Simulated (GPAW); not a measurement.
# A resonance of the Ni K edge of YNiC2 (Amm2) against bond length

The cell was scaled uniformly, with the atoms at fixed fractional places, and the Ni K spectrum of atom 2 (2 C at 1.93 Å and 2 C at 1.98 Å (4-fold, site symmetry mm2) at V × 1) was computed each time (GPAW, LDA, excited-electron core hole (neutral cell), 16-atom cell with 5.8 Å between holes, 3×3×3 k points, dipole transitions, Gaussian full width 1.44 eV up to 4 eV, rising linearly to 3.5 eV at 25 eV). One of the maxima over 12 eV that can be followed through the series is drawn at random; its energy counts from each run's own zero, the lowest empty level, and is refined by a parabola through three grid points.

| volume | nearest distance R (Å) | maximum (eV) |
| --- | --- | --- |
| V × 0.94 | 1.889 | ? |
| V × 0.97 | 1.908 | 24.99 |
| V × 1 | 1.928 | 24.27 |
| V × 1.06 | 1.966 | 23.10 |

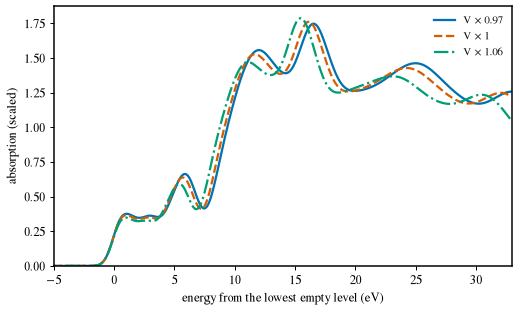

The spectra of the runs whose value is given.

**Question.** A scattering resonance should follow E = a + b/R². Fit this to the given rows and predict the maximum at V × 0.94.

With x = 1/R²: 0.27469, 0.26902 and 0.25872 Å⁻², mean 0.26748; the mean of E is 24.120 eV. Σ(x − x̄)(E − Ē) = 0.01544 and Σ(x − x̄)² = 0.0001311, so b = 117.8 eV Å² and a = 24.120 − 117.8 × 0.26748 = -7.38 eV. The line passes the given rows within 0.03 eV. At R = 1.889 Å, x = 0.28024 and E = 25.62 eV. The run gives 25.69 eV: the extrapolation misses by -0.07 eV, against a total move of 2.59 eV over the series. The offset a shouldn't be read as the rule's energy origin: the zero itself moves with volume. Over so small a range of R any smooth trend fits this form. The hole lies in one spin channel, while the script sums the empty states of both and takes the lower zero; where the two channels are split, this blurs and shifts the curve. Quadrupole 1s→3d transitions, which feed the pre-edge, are not in the dipole spectrum.

Measured cost of this study's runs, whether or not they are used above (GPAW, LDA, spin-polarised, YNiC2, cutoff 430 eV), all on 2 MPI ranks of Arm Neoverse V1, shared host:

| run | atoms | k-mesh | spectrum's k-mesh | empty bands | core hole | wall time |
| --- | --- | --- | --- | --- | --- | --- |
| SCF | 4 | 7×7×7 | – | – | – | 48 s |
| core-level spectrum | 16 | 3×3×3 | 3×3×3 | 158 | XCH | 8.2 min |
| core-level spectrum | 16 | 3×3×3 | 3×3×3 | 151 | XCH | 7.9 min |
| core-level spectrum | 16 | 3×3×3 | 3×3×3 | 155 | XCH | 8.3 min |
| core-level spectrum | 16 | 3×3×3 | 3×3×3 | 165 | XCH | 9.4 min |

[Hosts, paths, dates, database ids (printed as entryN), source tags and the programs' standing remarks are cut or masked in the printed files.]

[Lists of maxima count a maximum above −3 eV only where it reaches 4 % of the highest in the window and stands out from its surroundings by 2 % of it (1.5 % where it reaches 55 %); shoulders and weaker maxima are passed over, and of the rest the first, up to two pre-edge ones and the few strongest are named.]
